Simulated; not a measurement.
# The cluster Sn₃H₄: one molecule under many settings

Aim: run the cluster Sn₃H₄ under a spread of inputs, and see what each costs and gives.

Method: the settings change from run to run; program: unnamed code, Gaussian basis.

1 further run of the same task is left out (set aside as unsound or not needed). Runs told in other sessions of the task aren't counted.

**1. The geometry**

The geometry comes from an earlier relaxation with PBE-D4/def2-SVP; it is a stationary point, not always the lowest conformer. Sn takes a core potential in def2 sets; no spin-orbit term is included.

7 atoms, charge 0, spin multiplicity 1.

Atoms are counted from 1 here; the program's logs count them from 0.

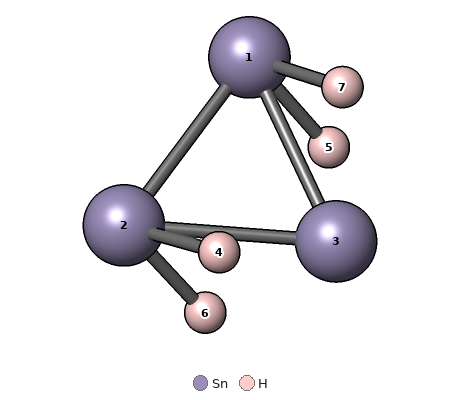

The geometry (tin purple, hydrogen pink); atoms are numbered from 1 in the order of the file.

**2. RPBE/def2-TZVP**

This run has a grid of angular degree 11, D3(BJ) dispersion.

in.yaml

```yaml
crystal:
  periodic: [false, false, false]
  atoms:
    - {symbol: Sn, position_ang: [1.018483, -0.497073, -1.629584]}
    - {symbol: Sn, position_ang: [-1.659965, -1.083281, -0.106174]}
    - {symbol: Sn, position_ang: [0.352204, 0.867364, 0.953177]}
    - {symbol: H, position_ang: [-1.771434, 0.758465, 0.349035]}
    - {symbol: H, position_ang: [1.918446, -0.401452, 0.040998]}
    - {symbol: H, position_ang: [-0.717350, -0.978104, 1.540080]}
    - {symbol: H, position_ang: [0.859616, 1.334081, -1.147521]}
basis:
  gaussian: {orbitals: def2-TZVP, final_grid: {core_spheres: 5, valence_spheres: 4, degree: 11}}
hamiltonian: {xc: {name: RPBE}, dispersion: d3bj}
scf: {omitted_lower_state_checks: [starts]}
```

Run with:

```console
$ dft run in.yaml --threads 4 --pin off --events-out ev --progress --plain --max-ram 3916MiB
```

What it wrote:

```text
Functional definition: RPBE
  name "RPBE"
  cite "Hammer, Hansen & Nørskov, Phys. Rev. B 59, 7413 (1999) doi:10.1103/PhysRevB.59.7413"
  cite "Perdew, Burke & Ernzerhof, Phys. Rev. Lett. 77, 3865 (1996) doi:10.1103/PhysRevLett.77.3865"
  parameter kappa = 0.804
  parameter beta = 0.06672455060314922
  exchange = rpbe_x(kappa = kappa, mu = beta*pi^2/3)
  correlation = pbe_c(beta = beta)
these checks for a lower state are left out or cut short: starts
1340 factors; their error is unknown
mean field evaluation 1: about -17562.5604 eV, gradient 2.8e1 eV
mean field evaluation 2: about -17558.6091 eV, gradient 5.0e1 eV
mean field evaluation 4: about -17565.1337 eV, gradient 6.1e0 eV
mean field evaluation 8: about -17565.2466 eV, gradient 4.6e-1 eV
mean field evaluation 16: about -17565.2471 eV, gradient 7.1e-5 eV
mean field -17565.24705277 eV, -645.5109230371 hartree, gradient 2.2e-5 eV, S^2 0.000000; 0 other end points of the search recorded, 0 dependent functions left out
reference -17565.24710797 eV, -645.5109250656 hartree; 35, 35 occupied and 139, 139 virtual orbitals, 1340 factors
Total energy: -17567.58056999 eV, -645.5966782135 hartree
Checks for a lower state left out: starts
```

Wall time 1 s (4 threads of Arm Neoverse V2, shared host).

**3. SPW92/def2-mTZVPP**

Options: relativity set to none.

in.yaml: that of step 2 with these lines changed.

```diff
@@ -11,4 +11,5 @@
 basis:
-  gaussian: {orbitals: def2-TZVP, final_grid: {core_spheres: 5, valence_spheres: 4, degree: 11}}
-hamiltonian: {xc: {name: RPBE}, dispersion: d3bj}
+  gaussian: {orbitals: def2-mTZVPP}
+hamiltonian: {xc: {name: SPW92}, pseudopotentials: {relativity: none}}
 scf: {omitted_lower_state_checks: [starts]}
+output: {forces: true}
```

Same command.

What it wrote:

```text
Functional definition: SPW92
  name "SPW92"
  cite "Dirac, Proc. Camb. Phil. Soc. 26, 376 (1930) doi:10.1017/S0305004100016108"
  cite "Slater, Phys. Rev. 81, 385 (1951) doi:10.1103/PhysRev.81.385"
  cite "Perdew & Wang, Phys. Rev. B 45, 13244 (1992) doi:10.1103/PhysRevB.45.13244"
  exchange = slater_x
  correlation = pw_c
these checks for a lower state are left out or cut short: starts
1363 factors; their error is unknown
mean field evaluation 1: about -17530.5495 eV, gradient 2.1e1 eV
mean field evaluation 2: about -17530.4195 eV, gradient 2.0e1 eV
mean field evaluation 4: about -17531.8129 eV, gradient 1.8e0 eV
mean field evaluation 8: about -17531.8259 eV, gradient 3.6e-2 eV
mean field evaluation 16: about -17531.8116 eV, gradient 2.7e-5 eV
mean field -17531.81164894 eV, -644.2821946097 hartree, gradient 2.7e-5 eV, S^2 0.000000; 0 other end points of the search recorded, 0 dependent functions left out
the calculation of the forces begins
reference -17531.81169470 eV, -644.2821962916 hartree; 35, 35 occupied and 93, 93 virtual orbitals, 1363 factors
Total energy: -17531.81169470 eV, -644.2821962916 hartree
Atom 0 at     1.018483    -0.497073    -1.629584 Å, force    -0.184307     0.260406     0.545182 eV/Å
Atom 1 at    -1.659965    -1.083281    -0.106174 Å, force     0.453244     0.401234     0.181898 eV/Å
Atom 2 at     0.352204     0.867364     0.953177 Å, force    -0.141647    -0.348454    -0.383205 eV/Å
Atom 3 at    -1.771434     0.758465     0.349035 Å, force     0.109073    -0.202929    -0.024911 eV/Å
Atom 4 at     1.918446    -0.401452     0.040998 Å, force    -0.174023     0.045636    -0.146811 eV/Å
Atom 5 at    -0.717350    -0.978104     1.540080 Å, force    -0.056127     0.071347    -0.213060 eV/Å
Atom 6 at     0.859616     1.334081    -1.147521 Å, force    -0.006212    -0.227240     0.040907 eV/Å
Dipole moment:     0.013346     0.032930     0.036438 e Å
Checks for a lower state left out: starts
```

Wall time 0.9 s (4 threads of Arm Neoverse V2, shared host).

Largest force 0.632 eV/Å, dipole 0.24 D.

**4. CAM-B3LYP/def2-TZVP**

Options: charge -1, multiplicity 2, atoms shaken by 0.08 Å, the search for lower states set to off.

in.yaml

```yaml
crystal:
  periodic: [false, false, false]
  atoms:
    - {symbol: Sn, position_ang: [1.024966, -0.309529, -1.444769]}
    - {symbol: Sn, position_ang: [-1.829090, -1.018294, -0.040269]}
    - {symbol: Sn, position_ang: [0.290527, 0.883721, 1.076504]}
    - {symbol: H, position_ang: [-1.825234, 0.737679, 0.353672]}
    - {symbol: H, position_ang: [2.017265, -0.481895, 0.086236]}
    - {symbol: H, position_ang: [-0.717566, -1.057398, 1.387103]}
    - {symbol: H, position_ang: [0.890239, 1.306723, -1.164900]}
basis:
  gaussian: {orbitals: def2-TZVP}
total_charge: -1
magnetization: {spin_polarized: true, initial_magnetization: 1}
hamiltonian: {xc: {name: CAM-B3LYP}}
scf: {lower_state_search: off}
output: {forces: true}
```

The command is unchanged.

What it wrote:

```text
Functional definition: CAM-B3LYP
  name "CAM-B3LYP"
  cite "Yanai, Tew & Handy, Chem. Phys. Lett. 393, 51 (2004) doi:10.1016/j.cplett.2004.06.011"
  cite "Iikura, Tsuneda, Yanai & Hirao, J. Chem. Phys. 115, 3540 (2001) doi:10.1063/1.1383587"
  cite "Becke, Phys. Rev. A 38, 3098 (1988) doi:10.1103/PhysRevA.38.3098"
  cite "Lee, Yang & Parr, Phys. Rev. B 37, 785 (1988) doi:10.1103/PhysRevB.37.785"
  cite "Vosko, Wilk & Nusair, Can. J. Phys. 58, 1200 (1980) doi:10.1139/p80-159"
  parameter alpha = 0.19
  parameter beta = 0.46
  parameter omega = 0.33/bohr
  parameter ac = 0.81
  # Exact exchange under (alpha + beta erf(omega r))/r, Becke's under what is left of 1/r.
  exchange = (1 - alpha - beta)*b88_x + beta*b88_x_sr(omega) + alpha*exact_x + beta*exact_x_lr(omega)
  correlation = (1 - ac)*vwn5_c + ac*lyp_c
these checks for a lower state are left out or cut short: stability, starts, cluster_reference, orbital_swaps, neighbouring_geometries, increment
1472 factors; their error is unknown
345 factors; integrals over basis functions are off by at most 1.8e-5 eV
mean field evaluation 1: about -17557.9586 eV, gradient 1.1e1 eV
mean field evaluation 2: about -17558.2343 eV, gradient 8.5e0 eV
mean field evaluation 4: about -17558.4977 eV, gradient 8.6e-1 eV
mean field evaluation 8: about -17558.5082 eV, gradient 4.6e-2 eV
mean field evaluation 16: about -17558.6876 eV, gradient 1.1e-3 eV
mean field -17558.68762176 eV, -645.2698683937 hartree, gradient 5.0e-6 eV, S^2 0.756646; 0 other end points of the search recorded, 0 dependent functions left out
the calculation of the forces begins
reference -17558.68773463 eV, -645.2698725415 hartree; 36, 35 occupied and 138, 139 virtual orbitals, 1472 factors
Total energy: -17558.68773463 eV, -645.2698725415 hartree
Atom 0 at     1.024966    -0.309529    -1.444769 Å, force    -0.143082    -2.581587    -0.892186 eV/Å
Atom 1 at    -1.829090    -1.018294    -0.040269 Å, force     0.705927    -0.142758    -0.656074 eV/Å
Atom 2 at     0.290527     0.883721     1.076504 Å, force    -0.218233     0.345172     1.015812 eV/Å
Atom 3 at    -1.825234     0.737679     0.353672 Å, force    -0.138598     0.312022     0.153684 eV/Å
Atom 4 at     2.017265    -0.481895     0.086236 Å, force    -0.187141     0.175757    -0.233104 eV/Å
Atom 5 at    -0.717566    -1.057398     1.387103 Å, force    -0.066840    -0.043351     0.401186 eV/Å
Atom 6 at     0.890239     1.306723    -1.164900 Å, force     0.047966     1.934745     0.210683 eV/Å
Dipole moment:    -0.145065     0.028274     0.025347 e Å
Checks for a lower state left out: stability, starts, cluster_reference, orbital_swaps, neighbouring_geometries, increment
```

Wall time 6 s (4 threads of Arm Neoverse V2, shared host); peak memory 0.7 GiB.

Largest force 2.735 eV/Å, ⟨S²⟩ 0.757.

**5. The runs in one table**

```tsv
level	charge	multiplicity	geometry	functions	energy (eV)	time
RPBE/def2-TZVP	0	1	relaxed	174	-17567.581	1 s
SPW92/def2-mTZVPP	0	1	relaxed	128	-17531.812	0.9 s
CAM-B3LYP/def2-TZVP	-1	2	shaken	174	-17558.688	6 s
```

**6. Results**

| quantity | value |
| --- | --- |
| runs | 3 |
| quickest | SPW92/def2-mTZVPP, 0.9 s |
| slowest | CAM-B3LYP/def2-TZVP, 6 s |
| spread of total energies, same state and geometry | 35.8 eV |

In words: Run time spans a factor of 7, from SPW92/def2-mTZVPP to CAM-B3LYP/def2-TZVP. The jobs differ in tasks and options as well as level. Total energies at one charge and spin differ by 36 eV between levels, so only differences within one level mean anything. At the PBE-D4/def2-SVP geometry and in the same state, the sound runs without point charges leave forces up to 0.63 eV/Å (SPW92/def2-mTZVPP).
